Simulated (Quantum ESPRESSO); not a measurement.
# MoP (P-6m2): functionals and potentials for phonons, part 2 of 4

Wanted: the same phonon run on MoP (P-6m2) at several levels.

Quantum ESPRESSO 7.5; DFT LDA, scalar-relativistic, plane waves, PseudoDojo norm-conserving pseudopotentials.

So far. Step 2 (A first look): No gap opens on this mesh, so smearing is kept; the start stands at -7.0 GPa. Step 4 (Ground state): The cell stands at -0.01 GPa, close enough for phonons.

## 5. Zone-centre response

At q = 0 one unit cell holds all displacements; symmetry groups them into irreducible representations that are solved one by one. With smeared occupations no response to a homogeneous field can be asked.

ph.in reads:

```
phonons
&INPUTPH
  prefix       = 'x'
  outdir       = './tmp'
  fildyn       = 'g.dyn'
  tr2_ph       = 1.0d-18
  alpha_mix(1) = 0.4
  nmix_ph      = 8
/
0.000000000000 0.000000000000 0.000000000000
```

Command:

```bash
$ OMP_NUM_THREADS=1 mpirun -n 4 ph.x -nk 4 -in ph.in > ph.out
```

What it wrote:

```text
[banners, grids, parts of the stress and lines that vanish by symmetry left out]
[banner, memory and clock lines left out]
Program PHONON v.7.5

     ./tmp/x.save/

     IMPORTANT: XC functional enforced from input :
     Exchange-correlation= PW
                           (   1   4   0   0   0   0   0)
     Any further DFT definition will be discarded
     Please, verify this is what you really want

     G-vector sticks info

     Reading collected, re-writing distributed wavefunctions in ./tmp/

     Number and degeneracy of irreps per q-point
       N         xq(1)         xq(2)         xq(3)   N irreps
       1   0.000000000   0.000000000   0.000000000       4
        2   2   1   1

     Calculation of q =    0.0000000   0.0000000   0.0000000

     phonons

     bravais-lattice index     =            4
     lattice parameter (alat)  =       6.0300  a.u.
     unit-cell volume          =     187.8386 (a.u.)^3
     number of atoms/cell      =            2
     number of atomic types    =            2
     kinetic-energy cut-off    =      80.0000  Ry
     charge density cut-off    =     320.0000  Ry
     convergence threshold     =      1.0E-18
     beta                      =       0.4000
     number of iterations used =            8
     Exchange-correlation= PW
                           (   1   4   0   0   0   0   0)

     celldm(1)=    6.03004  celldm(2)=    0.00000  celldm(3)=    0.98922
     celldm(4)=    0.00000  celldm(5)=    0.00000  celldm(6)=    0.00000

     crystal axes: (cart. coord. in units of alat)
               a(1) = (  1.0000  0.0000  0.0000 )
               a(2) = ( -0.5000  0.8660  0.0000 )
               a(3) = (  0.0000  0.0000  0.9892 )

     reciprocal axes: (cart. coord. in units 2 pi/alat)
               b(1) = (  1.0000  0.5774 -0.0000 )
               b(2) = (  0.0000  1.1547  0.0000 )
               b(3) = (  0.0000 -0.0000  1.0109 )

     Atoms inside the unit cell:

     Cartesian axes

     site n.  atom      mass           positions (alat units)
        1  Mo     95.9500   tau(    1) = (    0.00000    0.00000    0.00000  )
        2  P      30.9738   tau(    2) = (   -0.00000    0.57735    0.49461  )

     Computing dynamical matrix for
                    q = (   0.0000000   0.0000000   0.0000000 )

     13 Sym.Ops. (with q -> -q+G )

     G cutoff =  294.7344  (  18153 G-vectors)     FFT grid: ( 36, 36, 36)

     number of k points=   189  Marzari-Vanderbilt smearing, width (Ry)=  0.0200

     PseudoPot. # 1 for Mo read from file:
     ./pseudo/Mo.upf
     Pseudo is Norm-conserving + core correction, Zval = 14.0
     Using radial grid of 1602 points,  6 beta functions with:
                l(1) =   0
                l(2) =   0
                l(3) =   1
                l(4) =   1
                l(5) =   2
                l(6) =   2

     PseudoPot. # 2 for P  read from file:
     ./pseudo/P.upf
     Pseudo is Norm-conserving + core correction, Zval =  5.0
     Using radial grid of 1298 points,  6 beta functions with:
                l(1) =   0
                l(2) =   0
                l(3) =   1
                l(4) =   1
                l(5) =   2
                l(6) =   2

     Mode symmetry, D_3h (-62m) point group:

     Atomic displacements:
     There are    4 irreducible representations

     Representation     1      2 modes -  To be done

     Representation     2      2 modes -  To be done

     Representation     3      1 modes -  To be done

     Representation     4      1 modes -  To be done

     Alpha used in Ewald sum =   2.8000

     Representation #   1 modes #   1   2

     Self-consistent Calculation
      iter #   1   av.it.:   6.4
      thresh= 1.000E-02 alpha_mix =  0.400 |ddv_scf|^2 =  1.879E-07
      iter #   2   av.it.:  12.3
      thresh= 4.334E-05 alpha_mix =  0.400 |ddv_scf|^2 =  1.639E-08
      iter #   3   av.it.:  12.5
      thresh= 1.280E-05 alpha_mix =  0.400 |ddv_scf|^2 =  8.328E-10
      iter #   4   av.it.:  12.5
      thresh= 2.886E-06 alpha_mix =  0.400 |ddv_scf|^2 =  2.686E-11
      iter #   5   av.it.:  12.7
      thresh= 5.183E-07 alpha_mix =  0.400 |ddv_scf|^2 =  2.388E-13
      iter #   6   av.it.:  13.1
      thresh= 4.887E-08 alpha_mix =  0.400 |ddv_scf|^2 =  3.740E-14
      iter #   7   av.it.:  13.7
      thresh= 1.934E-08 alpha_mix =  0.400 |ddv_scf|^2 =  1.204E-15
      iter #   8   av.it.:  13.5
      thresh= 3.470E-09 alpha_mix =  0.400 |ddv_scf|^2 =  2.524E-17
      iter #   9   av.it.:  13.3
      thresh= 5.024E-10 alpha_mix =  0.400 |ddv_scf|^2 =  8.167E-19

     End of self-consistent calculation

     Convergence has been achieved

     Representation #   2 modes #   3   4

     Self-consistent Calculation
      iter #   1   av.it.:   8.7
      thresh= 1.000E-02 alpha_mix =  0.400 |ddv_scf|^2 =  8.316E-06
      iter #   2   av.it.:  12.2
      thresh= 2.884E-04 alpha_mix =  0.400 |ddv_scf|^2 =  4.557E-07
      iter #   3   av.it.:  12.4
      thresh= 6.750E-05 alpha_mix =  0.400 |ddv_scf|^2 =  7.755E-09
      iter #   4   av.it.:  13.2
      thresh= 8.806E-06 alpha_mix =  0.400 |ddv_scf|^2 =  2.821E-10
      iter #   5   av.it.:  13.2
      thresh= 1.680E-06 alpha_mix =  0.400 |ddv_scf|^2 =  6.128E-12
[...]
End of self-consistent calculation

     Convergence has been achieved

     Representation #   3 mode #   5

     Self-consistent Calculation
[...]
End of self-consistent calculation

     Convergence has been achieved

     Representation #   4 mode #   6

     Self-consistent Calculation
[...]
iter #   4   av.it.:  11.7
      thresh= 7.301E-06 alpha_mix =  0.400 |ddv_scf|^2 =  1.520E-10
      iter #   5   av.it.:  11.7
      thresh= 1.233E-06 alpha_mix =  0.400 |ddv_scf|^2 =  1.750E-12
      iter #   6   av.it.:  11.7
      thresh= 1.323E-07 alpha_mix =  0.400 |ddv_scf|^2 =  2.247E-13
      iter #   7   av.it.:  11.9
      thresh= 4.741E-08 alpha_mix =  0.400 |ddv_scf|^2 =  2.066E-15
      iter #   8   av.it.:  12.4
      thresh= 4.545E-09 alpha_mix =  0.400 |ddv_scf|^2 =  5.625E-18
      iter #   9   av.it.:  11.5
      thresh= 2.372E-10 alpha_mix =  0.400 |ddv_scf|^2 =  1.286E-18
      iter #  10   av.it.:  11.9
      thresh= 1.134E-10 alpha_mix =  0.400 |ddv_scf|^2 =  3.243E-21

     End of self-consistent calculation

     Convergence has been achieved

     Number of q in the star =    1
     List of q in the star:
          1   0.000000000   0.000000000   0.000000000

     Diagonalizing the dynamical matrix

     q = (    0.000000000   0.000000000   0.000000000 )

 **************************************************************************
     freq (    1) =       0.022828 [THz] =       0.761445 [cm-1]
     freq (    2) =       0.022828 [THz] =       0.761445 [cm-1]
     freq (    3) =       0.025850 [THz] =       0.862275 [cm-1]
     freq (    4) =      12.395846 [THz] =     413.480903 [cm-1]
     freq (    5) =      12.395846 [THz] =     413.480903 [cm-1]
     freq (    6) =      12.409036 [THz] =     413.920893 [cm-1]
 **************************************************************************

     Mode symmetry, D_3h (-62m) point group:

     freq (   1-   2) =          0.8  [cm-1]   --> E'              I+R
     freq (   3-   3) =          0.9  [cm-1]   --> A''2            I
     freq (   4-   5) =        413.5  [cm-1]   --> E'              I+R
     freq (   6-   6) =        413.9  [cm-1]   --> A''2            I
```

The job ended after 5.3 min (4 MPI ranks of Intel Xeon at 2.70GHz, shared host; 21 min of CPU time).

Numbers from this step:

| Quantity | Value |
| --- | --- |
| largest acoustic frequency at the zone centre before the sum rule | 0.86 cm⁻¹ |
| highest optical zone-centre mode (no LO-TO term) | 413.9 cm⁻¹ |
| lowest optical zone-centre mode | 413.5 cm⁻¹ |

The acoustic modes at Γ come out as far as 0.9 cm⁻¹ from zero, where they should vanish, a small numerical error.

## 6. Zone-centre analysis

A rigid shift of the crystal must cost nothing, but grids and finite bases break this; the acoustic sum rule is imposed before the matrix is diagonalised again.

dynmat.in reads:

```
&INPUT
  fildyn = 'g.dyn'
  asr    = 'crystal'
  fileig = 'dynmat.eig'
/
```

Command:

```bash
$ dynmat.x -in dynmat.in > dynmat.out
```

What it wrote:

```text
[banner, memory and clock lines left out]
Program DYNMAT v.7.5

     Reading Dynamical Matrix from file g.dyn
     ...Force constants read
     ...epsilon and Z* not read (not found on file)
     Acoustic Sum Rule: || Z*(ASR) - Z*(orig)|| =    0.000000E+00
     Acoustic Sum Rule: ||dyn(ASR) - dyn(orig)||=    9.306257E-06
     A direction for q was not specified:TO-LO splitting will be absent

     Polarizability (A^3 units)
     multiply by 1.000000 for Clausius-Mossotti correction
         0.000000    0.000000    0.000000
         0.000000    0.000000    0.000000
         0.000000    0.000000    0.000000

     IR activities are in (D/A)^2/amu units

# mode   [cm-1]    [THz]      IR
    1     -0.00   -0.0000    0.0000
    2     -0.00   -0.0000    0.0000
    3     -0.00   -0.0000    0.0000
    4    413.48   12.3959    0.0000
    5    413.48   12.3959    0.0000
    6    413.92   12.4091    0.0000
```

Elapsed: 0.69 s, on 1 thread.

Unit eigenvectors of the mass-weighted matrix after the sum rule; no LO-TO term. Modes at Γ, with each element's share of the kinetic energy:

```
mode  frequency (cm⁻¹)  Mo %  P %
   1               0.0    76   24
   2               0.0    76   24
   3               0.0    76   24
   4             413.5    24   76
   5             413.5    24   76
   6             413.9    24   76
```

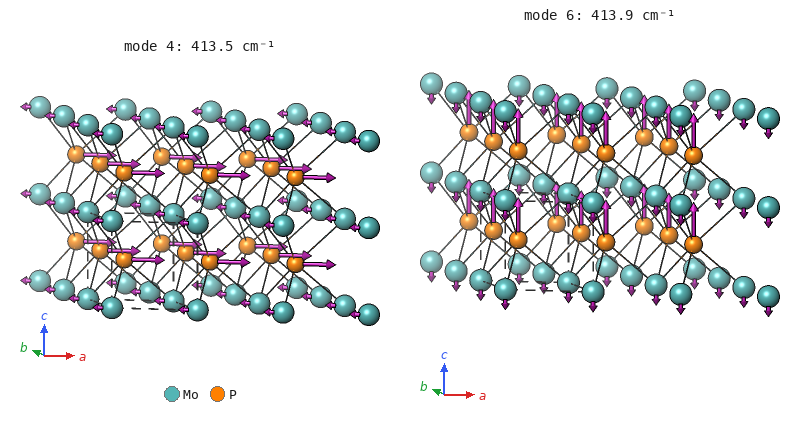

Displacement patterns of modes 4 and 6 at Γ; arrows are exaggerated. Bonds to atoms that aren't drawn are left out. 3×3×2 cells are drawn. Some periodic images of atoms are drawn too.

The rule moves no optical mode by more than 0.1 cm⁻¹.

## 7. Relaxing the cell and atoms, PBE, PseudoDojo NC

Each level has its own equilibrium cell, and frequencies belong to that cell.

The potential files change with the level, under the same file names as before.

This step: DFT PBE, scalar-relativistic, plane waves, PseudoDojo norm-conserving pseudopotentials (Quantum ESPRESSO 7.5).

relax.in reads:

```
&CONTROL
  calculation   = 'vc-relax'
  prefix        = 'x'
  outdir        = './tmp'
  pseudo_dir    = './pseudo'
  tprnfor       = .true.
  tstress       = .true.
  forc_conv_thr = 2.0d-05
  etot_conv_thr = 1.0d-07
  nstep         = 40
/
&SYSTEM
  ibrav       = 4
  celldm(1)   = 6.03004125
  celldm(3)   = 0.98922129
  nat         = 2
  ntyp        = 2
  ecutwfc     = 96
  occupations = 'smearing'
  smearing    = 'mv'
  degauss     = 0.02
/
&ELECTRONS
  conv_thr         = 1.0d-11
  mixing_beta      = 0.7
  electron_maxstep = 100
/
&IONS
/
&CELL
  press_conv_thr = 0.2
/
ATOMIC_SPECIES
 Mo     95.9500  Mo.upf
 P      30.9738  P.upf
ATOMIC_POSITIONS crystal
 Mo     0.000000000   0.000000000   0.000000000
 P      0.333333333   0.666666667   0.500000000
K_POINTS automatic
 15 15 12 0 0 0
```

Command:

```bash
$ OMP_NUM_THREADS=1 mpirun -n 4 pw.x -nk 4 -in relax.in > relax.out
```

What it wrote:

```text
[banners, grids, parts of the stress and lines that vanish by symmetry left out]
[banner, memory and clock lines left out]
Program PWSCF v.7.5

[...]
kinetic-energy cutoff     =      96.0000  Ry
     charge density cutoff     =     384.0000  Ry
     scf convergence threshold =      1.0E-11
[...]
energy convergence thresh.=      1.0E-07
     force convergence thresh. =      2.0E-05
     press convergence thresh. =      2.0E-01
     Exchange-correlation= PBE
                           (   1   4   3   4   0   0   0)
[...]
12 Sym. Ops. (no inversion) found
[...]
number of k points=   189  Marzari-Vanderbilt smearing, width (Ry)=  0.0200
[...]
End of self-consistent calculation
[...]
the Fermi energy is    18.0428 ev
!    total energy              =    -154.50353756 Ry
[...]
12 Sym. Ops. (no inversion) found
[...]
number of k points=   189  Marzari-Vanderbilt smearing, width (Ry)=  0.0200
[...]
c_bands:  1 eigenvalues not converged
     c_bands:  1 eigenvalues not converged
     c_bands:  1 eigenvalues not converged
     c_bands:  1 eigenvalues not converged
[...]
c_bands:  1 eigenvalues not converged
     c_bands:  1 eigenvalues not converged
[...]
End of self-consistent calculation
[...]
the Fermi energy is    17.1164 ev
!    total energy              =    -154.50645727 Ry
[...]
convergence has been achieved in  12 iterations
[...]
atom    1 type  1   force =     0.00000000    0.00000000    0.00000000
     atom    2 type  2   force =     0.00000000    0.00000000    0.00000000
     Total force =     0.000000     Total SCF correction =     0.000000
[...]
total   stress  (Ry/bohr**3)                   (kbar)     P=       -0.02
[...]
XML data file, charge density, pseudopotentials, collected wavefunctions
```

It took 3.2 min on 4 MPI ranks.

Step by step:

```
step  energy less that of the first step (eV)  largest force (eV/Å)  pressure (GPa)  volume (Å³)
   1                                   0.0000                0.0000           10.64        27.83
   2                                  -0.0366                0.0000           -2.36        29.37
   3                                  -0.0394                0.0000           -0.15        29.09
   4                                  -0.0396                0.0000            0.09        29.07
   5                                  -0.0396                0.0000            0.06        29.08
   6                                  -0.0396                0.0000            0.01        29.09
   7                                  -0.0396                0.0000            0.00        29.09
   8                                  -0.0397                0.0000            0.00        29.09
```

```
conventional cell, symmetrised  before  after  change
                         a (Å)   3.191  3.242  +1.6 %
                         b (Å)   3.191  3.242  +1.6 %
                         c (Å)   3.157  3.196  +1.2 %
              volume (Å³/atom)   13.92  14.54  +4.5 %
```

The relaxed structure:

```cif
data_structure
_symmetry_space_group_name_H-M 'P 1'
_symmetry_Int_Tables_number 1
_cell_length_a 3.2417
_cell_length_b 3.2417
_cell_length_c 3.1960
_cell_angle_alpha 90.000
_cell_angle_beta 90.000
_cell_angle_gamma 120.000
_cell_volume 29.09
loop_
_atom_site_label
_atom_site_type_symbol
_atom_site_fract_x
_atom_site_fract_y
_atom_site_fract_z
_atom_site_occupancy
Mo1 Mo 0.00000 0.00000 0.00000 1
P2 P 0.33333 0.66667 0.50000 1
```

Read from the output:

* volume per atom: 14.54 Å³
* pressure: -0.002333 GPa

The volume changes by +4.5 % from the cell with which this run began.

## 8. Self-consistent run for the response, PBE, PseudoDojo NC

scf.in reads:

```
&CONTROL
  calculation = 'scf'
  prefix      = 'x'
  outdir      = './tmp'
  pseudo_dir  = './pseudo'
  tprnfor     = .true.
  tstress     = .true.
/
&SYSTEM
  ibrav       = 4
  celldm(1)   = 6.12600083
  celldm(3)   = 0.98589178
  nat         = 2
  ntyp        = 2
  ecutwfc     = 80.0
  occupations = 'smearing'
  smearing    = 'mv'
  degauss     = 0.02
/
&ELECTRONS
  conv_thr         = 1.0d-12
  mixing_beta      = 0.7
  electron_maxstep = 100
/
ATOMIC_SPECIES
 Mo     95.9500  Mo.upf
 P      30.9738  P.upf
ATOMIC_POSITIONS crystal
 Mo     0.000000000   0.000000000   0.000000000
 P      0.333333333   0.666666667   0.500000000
K_POINTS automatic
 15 15 12 0 0 0
```

Command:

```bash
$ OMP_NUM_THREADS=1 mpirun -n 4 pw.x -nk 4 -in scf.in > scf.out
```

What it wrote:

```text
[banners, grids, parts of the stress and lines that vanish by symmetry left out]
[banner, memory and clock lines left out]
Program PWSCF v.7.5

[...]
kinetic-energy cutoff     =      80.0000  Ry
     charge density cutoff     =     320.0000  Ry
     scf convergence threshold =      1.0E-12
[...]
Exchange-correlation= PBE
                           (   1   4   3   4   0   0   0)
[...]
12 Sym. Ops. (no inversion) found
[...]
number of k points=   189  Marzari-Vanderbilt smearing, width (Ry)=  0.0200
[...]
End of self-consistent calculation
[...]
the Fermi energy is    17.1165 ev
!    total energy              =    -154.50641318 Ry
[...]
convergence has been achieved in  10 iterations
[...]
atom    1 type  1   force =     0.00000000    0.00000000    0.00000000
     atom    2 type  2   force =    -0.00000000   -0.00000000    0.00000000
     Total force =     0.000000     Total SCF correction =     0.000000
[...]
total   stress  (Ry/bohr**3)                   (kbar)     P=       -0.08
[...]
XML data file, charge density, pseudopotentials, collected wavefunctions
```

The job ended after 25 s (4 MPI ranks; 97 s of CPU time).

Read from the output:

* pressure: -0.008 GPa

## 9. Zone-centre response, PBE, PseudoDojo NC

It starts from a fresh copy of the ground state of step 8.

ph.in is that of step 5.

Command:

```bash
$ OMP_NUM_THREADS=1 mpirun -n 4 ph.x -nk 4 -in ph.in > ph.out
```

What it wrote:

```text
[banners, grids, parts of the stress and lines that vanish by symmetry left out]
[banner, memory and clock lines left out]
Program PHONON v.7.5

[...]
Exchange-correlation= PBE
                           (   1   4   3   4   0   0   0)
[...]
kinetic-energy cut-off    =      80.0000  Ry
     charge density cut-off    =     320.0000  Ry
     convergence threshold     =      1.0E-18
[...]
Exchange-correlation= PBE
                           (   1   4   3   4   0   0   0)
[...]
q = (   0.0000000   0.0000000   0.0000000 )
     13 Sym.Ops. (with q -> -q+G )
     G cutoff =  304.1896  (  19013 G-vectors)     FFT grid: ( 36, 36, 36)
     number of k points=   189  Marzari-Vanderbilt smearing, width (Ry)=  0.0200
[...]
Mode symmetry, D_3h (-62m) point group:
[...]
Representation #   1 modes #   1   2
[...]
End of self-consistent calculation
     Convergence has been achieved
     Representation #   2 modes #   3   4
[...]
End of self-consistent calculation
     Convergence has been achieved
     Representation #   3 mode #   5
[...]
End of self-consistent calculation
     Convergence has been achieved
     Representation #   4 mode #   6
[...]
End of self-consistent calculation
     Convergence has been achieved
[...]
q = (    0.000000000   0.000000000   0.000000000 )
[...]
freq (    1) =       0.029849 [THz] =       0.995658 [cm-1]
     freq (    2) =       0.029849 [THz] =       0.995658 [cm-1]
     freq (    3) =       0.034182 [THz] =       1.140174 [cm-1]
     freq (    4) =      11.723717 [THz] =     391.061119 [cm-1]
     freq (    5) =      11.859327 [THz] =     395.584560 [cm-1]
     freq (    6) =      11.859327 [THz] =     395.584560 [cm-1]
[...]
Mode symmetry, D_3h (-62m) point group:
     freq (   1-   2) =          1.0  [cm-1]   --> E'              I+R
     freq (   3-   3) =          1.1  [cm-1]   --> A''2            I
     freq (   4-   4) =        391.1  [cm-1]   --> A''2            I
     freq (   5-   6) =        395.6  [cm-1]   --> E'              I+R
```

It took 6.2 min on 4 MPI ranks.

Read from the output:

- largest acoustic frequency at the zone centre before the sum rule: 1.14 cm⁻¹
- highest optical zone-centre mode (no LO-TO term): 395.6 cm⁻¹
- lowest optical zone-centre mode: 391.1 cm⁻¹

The acoustic modes at Γ come out as far as 1.1 cm⁻¹ from zero, where they should vanish, a small numerical error.

## 10. Zone-centre analysis, PBE, PseudoDojo NC

dynmat.in is that of step 6.

Command:

```bash
$ dynmat.x -in dynmat.in > dynmat.out
```

What it wrote:

```text
[banner, memory and clock lines left out]
Program DYNMAT v.7.5

     Reading Dynamical Matrix from file g.dyn
     ...Force constants read
     ...epsilon and Z* not read (not found on file)
     Acoustic Sum Rule: || Z*(ASR) - Z*(orig)|| =    0.000000E+00
     Acoustic Sum Rule: ||dyn(ASR) - dyn(orig)||=    2.058915E-05
     A direction for q was not specified:TO-LO splitting will be absent

     Polarizability (A^3 units)
     multiply by 1.000000 for Clausius-Mossotti correction
         0.000000    0.000000    0.000000
         0.000000    0.000000    0.000000
         0.000000    0.000000    0.000000

     IR activities are in (D/A)^2/amu units

# mode   [cm-1]    [THz]      IR
    1      0.00    0.0000    0.0000
    2      0.00    0.0000    0.0000
    3      0.00    0.0000    0.0000
    4    391.06   11.7238    0.0000
    5    395.59   11.8594    0.0000
    6    395.59   11.8594    0.0000
```

Run time: 0.73 s. Hardware: 1 thread.

Unit eigenvectors of the mass-weighted matrix after the sum rule; no LO-TO term. Modes at Γ, with each element's share of the kinetic energy:

```
mode  frequency (cm⁻¹)  symmetry  Mo %  P %
   1               0.0  acoustic    76   24
   2               0.0  acoustic    76   24
   3               0.0  acoustic    76   24
   4             391.1      A''2    24   76
   5             395.6        E'    24   76
   6             395.6        E'    24   76
```

With PBE and PseudoDojo NC the highest optical mode lies at 396 cm⁻¹, -4.4 % from the first level, in a cell 4.5 % larger.

(Part 2 of 4 ends here.)

[Host names and launcher messages were left out of these logs when they were recorded.]

[Logs are printed without paths, hosts, clocks, repeated set-up lines and the standing remarks that a program may print on its own settings, such as how far it seeks lower states.]

[Hosts, paths, dates, database ids (printed as entryN), source tags and the programs' standing remarks are cut or masked in the printed files.]
